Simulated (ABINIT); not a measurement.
## WN2 (P-6m2): a self-consistent loop beyond G0W0, cycle by cycle

Aim: iterate the self-energy on WN2 (P-6m2) and follow the gap from cycle to cycle.

Calculated with ABINIT 10.8.3; LDA and many-body steps on it, plane waves.

## Step 1: Starting point

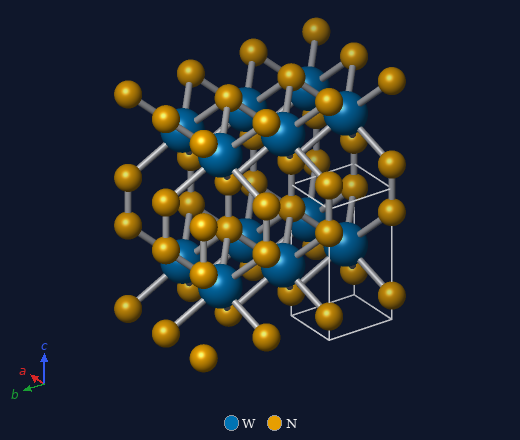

The cell as given, from a free direction (tungsten blue, nitrogen orange). 2×3×2 cells are drawn. Bonds to atoms that aren't drawn are left out. Some periodic images of atoms are drawn too.

The cell and positions are those that the Materials Project relaxed with its own functionals (PBE, PBE+U or r2SCAN), kept fixed. Spin-orbit coupling is left out unless a step names it.

## Step 2: Empty states on the mesh, 3×3×4 mesh, 27 bands

This step: ABINIT 10.8.3; DFT, LDA, plane waves, norm-conserving pseudopotentials.

The sums over transitions need many empty states on a uniform mesh; this step solves for them.

Input file run.abi:

```
acell 3*1.0 Angstrom
rprim 
  2.916411721865 -0.000000000017 0.000000000000
  -1.458205860918 2.525686639039 0.000000000000
  0.000000000000 0.000000000000 3.901108730000
ntypat 2
znucl 74 7
natom 3
typat 1 2 2
xred 
  0.666666666667 0.333333333333 0.500000000000
  0.000000000000 -0.000000000000 0.818249040000
  0.000000000000 -0.000000000000 0.181750960000
pp_dirpath "pseudos"
pseudos "W.upf, N.upf"
ecut 36
ngkpt 3 3 4
nshiftk 1
shiftk 0 0 0
kptopt 1
chksymbreak 0
iscf -2
irdden 1
istwfk *1
nband 27
nbdbuf 4
tolwfr 1e-09
nstep 60
prtvol 0
indata_prefix "in"
outdata_prefix "out"
tmpdata_prefix "tmp"
```

Run with:

```sh
$ OMP_NUM_THREADS=1 mpirun -n 4 abinit run.abi > log
```

Numbers of over 12 decimals in the logs are rounded to 6 here.

The log of the run:

```text
.Version 10.8.3 of ABINIT. v10.8.2 released Aug 2026.

 Symmetries : space group P-6 m 2 (#187); Bravais hP (primitive hexag.)
[... echo of the input left out ...]
== DATASET  1 ==================================================================
-   mpi_nproc: 4, omp_nthreads: 1 (-1 if OMP is not activated)

--- !DatasetInfo
iteration_state: {dtset: 1, }
dimensions: {natom: 3, nkpt: 9, mband: 27, nsppol: 1, nspinor: 1, nspden: 1, mpw: 2041, }
cutoff_energies: {ecut:  36.0, pawecutdg:  -1.0, }
[...]
0.29909    0.44523    0.44523    0.47939    0.57168    0.57168    0.65309    0.67890
   0.67890    0.83292    1.04649    1.05208    1.10073    1.10073    1.18769    1.41027
   1.45126    1.48978    1.48986
 prteigrs : prtvol=0 or 1, do not print more k-points.

== END DATASET(S) ==============================================================
================================================================================

 -outvars: echo values of variables after computation  --------
            nband          27
             nkpt           9
          spgroup         187
 [... the other variables as echoed above ...]

 Calculation completed.
```

The job ended after 4.7 s (4 MPI ranks of Arm Neoverse V1, shared host; peak memory 0.23 GiB).

Numbers from this step:

```yaml
gap: 1.260 eV
k_of_the_valence_top: 0.3333, 0.3333, 0.5
k_of_the_conduction_bottom: 0.3333, 0.3333, 0
least_direct_gap: 1.652 eV
k_points_computed: 9
lowest_point_of_the_top_converged_band_above_the_valence_top: 17.40 eV
```

On this mesh the gap is 1.260 eV.

The density comes from a self-consistent run that is not shown.

## Step 3: Screening, 3×3×4 mesh, 23 bands, screening to 87.1 eV

The RPA dielectric matrix is built and inverted for each q.

This step: RPA screening on LDA, plane waves, norm-conserving pseudopotentials.

run.abi: that of step 2 with these lines changed.

```diff
@@ -21,10 +21,11 @@
 chksymbreak 0
-iscf -2
-irdden 1
 istwfk *1
-nband 27
-nbdbuf 4
-tolwfr 1e-09
-nstep 60
-prtvol 0
+occopt 1
+irdwfk 1
+optdriver 3
+nband 23
+ecuteps 3.2
+inclvkb 2
+awtr 1
+symchi 1
 indata_prefix "in"
```

The log of the run:

```text
.Version 10.8.3 of ABINIT. v10.8.2 released Aug 2026.

 Symmetries : space group P-6 m 2 (#187); Bravais hP (primitive hexag.)
[... echo of the input left out ...]
== DATASET  1 ==================================================================
-   mpi_nproc: 4, omp_nthreads: 1 (-1 if OMP is not activated)

--- !DatasetInfo
iteration_state: {dtset: 1, }
dimensions: {natom: 3, nkpt: 9, mband: 23, nsppol: 1, nspinor: 1, nspden: 1, mpw: 2041, }
cutoff_energies: {ecut:  36.0, pawecutdg:  -1.0, }
electrons: {nelect:   2.40000000E+01, charge:   0.00000000E+00, occopt:   1.00000000E+00, tsmear:   1.00000000E-02, }

 SCREENING: Calculation of the susceptibility and dielectric matrices

 Based on a program developped by R.W. Godby, V. Olevano, G. Onida, and L. Reining.
 Incorporated in ABINIT by V. Olevano, G.-M. Rignanese, and M. Torrent.
.Using double precision arithmetic ; gwpc =  8

[... cell and pseudopotentials left out ...]
--------------------------------------------------------------------------------

 ==== K-mesh for the wavefunctions ====
 Number of points in the irreducible wedge :     9
[... list of points left out ...]
 Together with 12 symmetry operations and time-reversal symmetry
 yields    36 points in the full Brillouin Zone.

 ==== Q-mesh for the screening function ====
 Number of points in the irreducible wedge :     9
[... list of points left out ...]
 Together with 12 symmetry operations and time-reversal symmetry
 yields    36 points in the full Brillouin Zone.

 setmesh: FFT mesh size selected  =    18x   18x   25
          total number of points  =         8100

 vcoul_init : cutoff-mode = AUXILIARY_FUNCTION
 q-points for optical limit:   1
     1)      0.000010    0.000020    0.000030

- screening: taking advantage of time-reversal symmetry
- Maximum band index for partially occupied states nbvw = 12
- Remaining bands to be divided among processors   nbcw = 11
- Number of bands treated by each node ~2

 Number of electrons calculated from density =   24.0000; Expected =   24.0000
 average of density, n =  0.123765
 r_s =    1.2448
 omega_plasma =   33.9355 [eV]

 calculating chi0 at frequencies [eV] :
  1    0.000000E+00    0.000000E+00
  2    0.000000E+00    3.393554E+01

--------------------------------------------------------------------------------
  q-point number  1        q = ( 0.000000, 0.000000, 0.000000) [r.l.u.]
--------------------------------------------------------------------------------
[... chi0 elements left out ...]
 For q-point:  0.000010 0.000020 0.000030
  dielectric constant =  17.1663
  dielectric constant without local fields =  18.4095

  Average fulfillment of the sum rule on Im[epsilon] for q-point    1 :     26.49  [%]
[... wings left out ...]
  q-point number  2        q = ( 0.333333, 0.000000, 0.000000) [r.l.u.]
--------------------------------------------------------------------------------
[... chi0 elements left out ...]
  Average fulfillment of the sum rule on Im[epsilon] for q-point    2 :     44.07  [%]

 [... 7 further q-points ...]
```

Wall time 3.3 s (4 MPI ranks); peak memory 0.36 GiB; 13 s of CPU time.

This step gave:

| Property | Result |
| --- | --- |
| ε∞ with local fields, on this mesh, along the program's q direction | 17.17 |
| the same without local fields | 18.41 |
| plasma frequency | 33.94 eV |
| plane waves in the screening matrix | 53 |

Local fields lower ε∞ by 7 %. On a Γ-centred mesh this coarse the value itself is usually too large, while a short band sum pulls it down.

## Step 4: G0W0

The self-energy is evaluated for the states that the input lists, and the levels follow from it, in one-shot runs by the linearised quasiparticle equation.

This step: G0W0 on LDA, plane waves, norm-conserving pseudopotentials.

run.abi: that of step 3 with these lines changed.

```diff
@@ -24,8 +24,19 @@
 irdwfk 1
-optdriver 3
+optdriver 4
 nband 23
+gwcalctyp 0
+ecutsigx 36
+symsigma 1
+nkptgw 3
+kptgw 
+  0.3333333333 0.3333333333 0.5000000000
+  0.3333333333 0.3333333333 0.0000000000
+  0.0000000000 0.0000000000 0.0000000000
+bdgw 
+  11 14
+  11 14
+  10 14
 ecuteps 3.2
-inclvkb 2
-awtr 1
-symchi 1
+irdscr 1
+ppmodel 1
 indata_prefix "in"
```

The log of the run:

```text
.Version 10.8.3 of ABINIT. v10.8.2 released Aug 2026.

 Symmetries : space group P-6 m 2 (#187); Bravais hP (primitive hexag.)
[... echo of the input left out ...]
== DATASET  1 ==================================================================
-   mpi_nproc: 4, omp_nthreads: 1 (-1 if OMP is not activated)

--- !DatasetInfo
iteration_state: {dtset: 1, }
dimensions: {natom: 3, nkpt: 9, mband: 23, nsppol: 1, nspinor: 1, nspden: 1, mpw: 2041, }
cutoff_energies: {ecut:  36.0, pawecutdg:  -1.0, }
electrons: {nelect:   2.40000000E+01, charge:   0.00000000E+00, occopt:   1.00000000E+00, tsmear:   1.00000000E-02, }

 SIGMA: Calculation of the GW corrections

 Based on a program developped by R.W. Godby, V. Olevano, G. Onida, and L. Reining.
 Incorporated in ABINIT by V. Olevano, G.-M. Rignanese, and M. Torrent.
.Using double precision arithmetic ; gwpc =  8

[... cell and pseudopotentials left out ...]
--------------------------------------------------------------------------------

 ==== K-mesh for the wavefunctions ====
 Number of points in the irreducible wedge :     9
[... list of points left out ...]
 Together with 12 symmetry operations and time-reversal symmetry
 yields    36 points in the full Brillouin Zone.

 ==== Q-mesh for screening function ====
 Number of points in the irreducible wedge :     9
[... list of points left out ...]
 Together with 12 symmetry operations and time-reversal symmetry
 yields    36 points in the full Brillouin Zone.

 vcoul_init : cutoff-mode = AUXILIARY_FUNCTION
 q-points for optical limit:   1
     1)      0.000010    0.000020    0.000030
 setmesh: FFT mesh size selected  =    25x   25x   40
          total number of points  =        25000

 Number of electrons calculated from density =   24.0000; Expected =   24.0000
 average of density, n =  0.123765
 r_s =    1.2448
 omega_plasma =   33.9355 [eV]

 === KS Band Gaps ===
  >>>> For spin  1
   Minimum direct gap =   1.6519 [eV], located at k-point      :   0.3333  0.3333  0.5000
   Fundamental gap    =   1.2604 [eV], Top of valence bands at :   0.3333  0.3333  0.5000
                                       Bottom of conduction at :   0.3333  0.3333  0.0000
 SIGMA fundamental parameters:
 PLASMON POLE MODEL  1
 number of plane-waves for SigmaX                 2041
 number of plane-waves for SigmaC and W             53
 number of plane-waves for wavefunctions          2041
 number of bands                                    23
 number of independent spin polarizations            1
 number of spinorial components                      1
 number of k-points in IBZ                           9
 number of q-points in IBZ                           9
 number of symmetry operations                      12
 number of k-points in BZ                           36
 number of q-points in BZ                           36
 number of frequencies for dSigma/dE                 9
 frequency step for dSigma/dE [eV]                0.25
 number of omega for Sigma on real axis              0
 max omega for Sigma on real axis  [eV]           0.00
 zcut for avoiding poles [eV]                     0.10

 EPSILON^-1 parameters (SCR file):
 dimension of the eps^-1 matrix on file             53
 dimension of the eps^-1 matrix used                53
 number of plane-waves for wavefunctions          2041
 number of bands                                    23
 number of q-points in IBZ                           9
 number of frequencies                               2
 number of real frequencies                          1
 number of imag frequencies                          1

 matrix elements of self-energy operator (all in [eV])

 Perturbative Calculation

--- !SelfEnergy_ee
iteration_state: {dtset: 1, }
kpoint     : [   0.333,    0.333,    0.500, ]
spin       : 1
KS_gap     :    1.652
QP_gap     :    2.044
Delta_QP_KS:    0.393
data: !SigmaeeData |
     Band     E0 <VxcDFT>   SigX SigC(E0)      Z dSigC/dE  Sig(E)    E-E0       E
       11  10.580 -15.275 -17.954   3.654   0.807  -0.240 -14.489   0.786  11.366
       12  14.224 -17.990 -18.782   2.522   0.810  -0.235 -16.589   1.401  15.625
       13  15.875 -17.786 -12.303  -3.285   0.816  -0.225 -15.992   1.793  17.669
       14  16.050 -17.592 -12.518  -2.619   0.818  -0.222 -15.584   2.009  18.059

--- !SelfEnergy_ee
iteration_state: {dtset: 1, }
kpoint     : [   0.333,    0.333,    0.000, ]
spin       : 1
KS_gap     :    2.046
QP_gap     :    2.860
Delta_QP_KS:    0.815
data: !SigmaeeData |
     Band     E0 <VxcDFT>   SigX SigC(E0)      Z dSigC/dE  Sig(E)    E-E0       E
       11  12.821 -16.371 -17.254   2.436   0.817  -0.225 -15.102   1.269  14.090
       12  13.438 -17.775 -20.404   4.037   0.802  -0.247 -16.646   1.129  14.567
[...]
--- !SelfEnergy_ee
iteration_state: {dtset: 1, }
kpoint     : [   0.000,    0.000,    0.000, ]
spin       : 1
KS_gap     :    2.511
QP_gap     :    3.088
Delta_QP_KS:    0.577
data: !SigmaeeData |
     Band     E0 <VxcDFT>   SigX SigC(E0)      Z dSigC/dE  Sig(E)    E-E0       E
[...]
12  13.045 -16.557 -17.248   2.405   0.818  -0.222 -15.154   1.403  14.448
       13  15.556 -17.597 -12.717  -2.454   0.816  -0.225 -15.617   1.980  17.536
       14  15.556 -17.597 -12.717  -2.454   0.816  -0.225 -15.617   1.980  17.536

== END DATASET(S) ==============================================================
================================================================================

 -outvars: echo values of variables after computation  --------
           etotal      0.0000000000E+00
            nband          23
             nkpt           9
          spgroup         187
 [... the other variables as echoed above ...]

 Calculation completed.
```

It took 2.7 s on 4 MPI ranks; peak memory 0.09 GiB.

Numbers from this step:

```yaml
g0w0_gap_on_the_points_computed: 1.802 eV
starting_gap_on_the_mesh: 1.260 eV
k_of_the_valence_top: 0.3333, 0.3333, 0.5
k_of_the_conduction_bottom: 0.3333, 0.3333, 0
z_at_the_valence_top: 0.81
z_at_the_conduction_bottom: 0.819
least_direct_g0w0_gap_on_the_computed_points: 2.044 eV
```

The gap on the mesh goes from 1.26 eV to 1.80 eV, a correction of +0.54 eV.

## Step 5: QSGW, cycle 1

This step: QSGW on LDA, plane waves, norm-conserving pseudopotentials.

run.abi: that of step 4 with these lines changed.

```diff
@@ -26,14 +26,26 @@
 nband 23
-gwcalctyp 0
+gwcalctyp 28
 ecutsigx 36
-symsigma 1
-nkptgw 3
+symsigma 0
+nkptgw 9
 kptgw 
+  0.0000000000 0.0000000000 0.0000000000
+  0.3333333333 0.0000000000 0.0000000000
+  0.3333333333 0.3333333333 0.0000000000
+  0.0000000000 0.0000000000 0.2500000000
+  0.3333333333 0.0000000000 0.2500000000
+  0.3333333333 0.3333333333 0.2500000000
+  0.0000000000 0.0000000000 0.5000000000
+  0.3333333333 0.0000000000 0.5000000000
   0.3333333333 0.3333333333 0.5000000000
-  0.3333333333 0.3333333333 0.0000000000
-  0.0000000000 0.0000000000 0.0000000000
 bdgw 
-  11 14
-  11 14
-  10 14
+  6 18
+  6 18
+  6 18
+  6 18
+  6 18
+  6 18
+  6 18
+  6 18
+  6 18
 ecuteps 3.2
@@ -41,2 +53,3 @@
 ppmodel 1
+rhoqpmix 0.3
 indata_prefix "in"
```

The log of the run:

```text
.Version 10.8.3 of ABINIT. v10.8.2 released Aug 2026.

 Symmetries : space group P-6 m 2 (#187); Bravais hP (primitive hexag.)
[... echo of the input left out ...]
== DATASET  1 ==================================================================
-   mpi_nproc: 4, omp_nthreads: 1 (-1 if OMP is not activated)

--- !DatasetInfo
iteration_state: {dtset: 1, }
dimensions: {natom: 3, nkpt: 9, mband: 23, nsppol: 1, nspinor: 1, nspden: 1, mpw: 2041, }
cutoff_energies: {ecut:  36.0, pawecutdg:  -1.0, }
electrons: {nelect:   2.40000000E+01, charge:   0.00000000E+00, occopt:   1.00000000E+00, tsmear:   1.00000000E-02, }

 SIGMA: Calculation of the GW corrections

 Based on a program developped by R.W. Godby, V. Olevano, G. Onida, and L. Reining.
 Incorporated in ABINIT by V. Olevano, G.-M. Rignanese, and M. Torrent.
.Using double precision arithmetic ; gwpc =  8

[... cell and pseudopotentials left out ...]
--------------------------------------------------------------------------------

 ==== K-mesh for the wavefunctions ====
 Number of points in the irreducible wedge :     9
[... list of points left out ...]
 Together with 12 symmetry operations and time-reversal symmetry
 yields    36 points in the full Brillouin Zone.

 ==== Q-mesh for screening function ====
 Number of points in the irreducible wedge :     9
[... list of points left out ...]
 Together with 12 symmetry operations and time-reversal symmetry
 yields    36 points in the full Brillouin Zone.

 vcoul_init : cutoff-mode = AUXILIARY_FUNCTION
 q-points for optical limit:   1
     1)      0.000010    0.000020    0.000030
 setmesh: FFT mesh size selected  =    25x   25x   40
          total number of points  =        25000

 Number of electrons calculated from density =   24.0000; Expected =   24.0000
[...]
spin       : 1
KS_gap     :    3.820
QP_gap     :    4.544
Delta_QP_KS:    0.724
data: !SigmaeeData |
     Band     E_DFT   <VxcDFT>   E(N-1)  <Hhartree>   SigX  SigC[E(N-1)]    Z     dSigC/dE  Sig[E(N)]  DeltaE  E(N)_pert E(N)_diago
[...]
--- !SelfEnergy_ee
iteration_state: {dtset: 1, }
kpoint     : [   0.333,    0.333,    0.500, ]
spin       : 1
KS_gap     :    1.652
QP_gap     :    2.119
Delta_QP_KS:    0.467
data: !SigmaeeData |
     Band     E_DFT   <VxcDFT>   E(N-1)  <Hhartree>   SigX  SigC[E(N-1)]    Z     dSigC/dE  Sig[E(N)]  DeltaE  E(N)_pert E(N)_diago
[...]
17    23.181   -18.914    23.181    42.096   -10.849    -5.112     1.000     0.000   -15.961     2.953    26.134    26.138
       18    25.555   -12.802    25.555    38.357    -5.849    -4.175     1.000     0.000   -10.024     2.778    28.333    28.338

 New Fermi energy :        6.213173E-01 Ha ,    1.690691E+01 eV

 === QP Band Gaps ===
  >>>> For spin  1
   Minimum direct gap =   2.1288 [eV], located at k-point      :   0.3333  0.3333  0.5000
   Fundamental gap    =   1.9001 [eV], Top of valence bands at :   0.3333  0.3333  0.5000
                                       Bottom of conduction at :   0.3333  0.3333  0.0000

 writing QP data on file : out_QPS

 Convergence of QP corrections
 >>>>> For spin  1 <<<<<
.  kptgw no:  1; Maximum DeltaE = (   2.428   0.000) for band index: 13
.  kptgw no:  2; Maximum DeltaE = (   2.558   0.000) for band index: 13
.  kptgw no:  3; Maximum DeltaE = (   2.373   0.000) for band index: 13
[...]
.  kptgw no:  8; Maximum DeltaE = (   1.415   0.000) for band index: 11
.  kptgw no:  9; Maximum DeltaE = (   1.730  -0.000) for band index: 12

== END DATASET(S) ==============================================================
================================================================================

 -outvars: echo values of variables after computation  --------
           etotal      0.0000000000E+00
            nband          23
             nkpt           9
          spgroup         187
 [... the other variables as echoed above ...]

 Calculation completed.
```

Elapsed: 12 s, on 4 MPI ranks; peak memory 0.54 GiB; 46 s of CPU time.

This step gave:

```yaml
quasiparticle_gap_on_the_mesh: 1.900 eV
gap_of_the_density_functional_on_the_mesh: 1.260 eV
k_of_the_valence_top: 0.3333, 0.3333, 0.5
k_of_the_conduction_bottom: 0.3333, 0.3333, 0
z_at_the_valence_top: 1
z_at_the_conduction_bottom: 1
least_direct_quasiparticle_gap_on_the_computed_points: 2.129 eV
```

Against G0W0 in ABINIT (3×3×4 mesh, 23 bands, screening to 87.1 eV, Godby-Needs plasmon pole), the gap moves by +0.098 eV.

(Continued in part 2 of 3.)

[Paths, hosts, dates, memory and timing lines, banners, echoed tables and standing remarks are left out of the program output.]

[Logs are printed without paths, hosts, clocks, repeated set-up lines and the standing remarks that a program may print on its own settings, such as how far it seeks lower states.]

[Runs of the session that timed out or met a known fault of the program may be left out.]

[Hosts, paths, dates, database ids (printed as entryN), source tags and the programs' standing remarks are cut or masked in the printed files.]

[G0W0 gaps are taken among the corrected bands and points alone; a level outside them can change the order at an edge.]

[Where the unnamed code stands beside ABINIT at settings called matched, ABINIT's density can come from a denser mesh and the files from another edition; pairs whose starting gaps differed by over 0.03 eV were left out, so agreement reads better than it is.]
